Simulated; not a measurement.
# Atoms in ZnInGaO₄

ZnInGaO₄, trigonal, space group R3m (No. 160), a = 3.315 Å and c = 25.752 Å. This is the relaxed structure, by PBEsol.

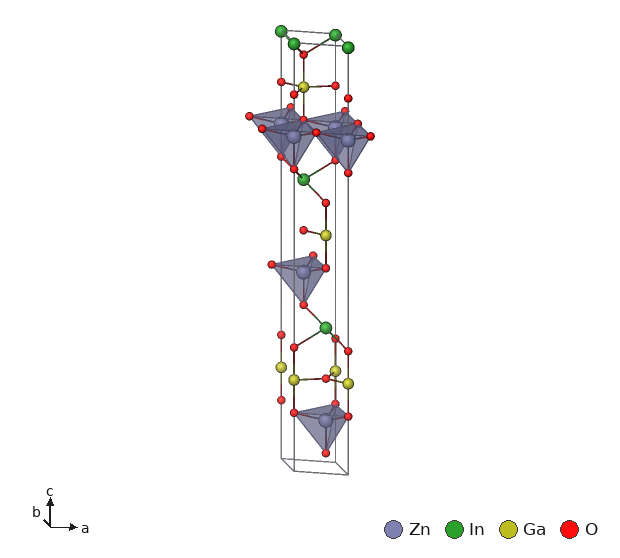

The Zn atoms sit inside the shaded polyhedra. The frame is the conventional cell. Atoms beyond the cell are drawn where they complete the neighbours of those inside.

Around each Zn lie four O, at the corners of a tetrahedron, 1.97–1.99 Å away. Around each In lie six O, at the corners of a distorted octahedron, 2.19 Å away. Each Ga has five O neighbours, 1.91–1.97 Å away, at the corners of a trigonal bipyramid. The ZnO₄ tetrahedra share corners with one another. The InO₆ octahedra share edges with one another. The bonds link all atoms into one three-dimensional net.

The conventional cell holds 3 formula units in 245.1 Å³, which makes a density of 6.38 g/cm³. The structure is taken as given: this run doesn't tell whether it is the form that the compound takes at room conditions.

Cost of the run (cell relaxation, PBEsol, ZnInGaO4, 7 atoms, k-mesh 9×9×9, cutoff 420 eV): 46 s of wall time on 4 threads of Arm Neoverse V2, shared host.
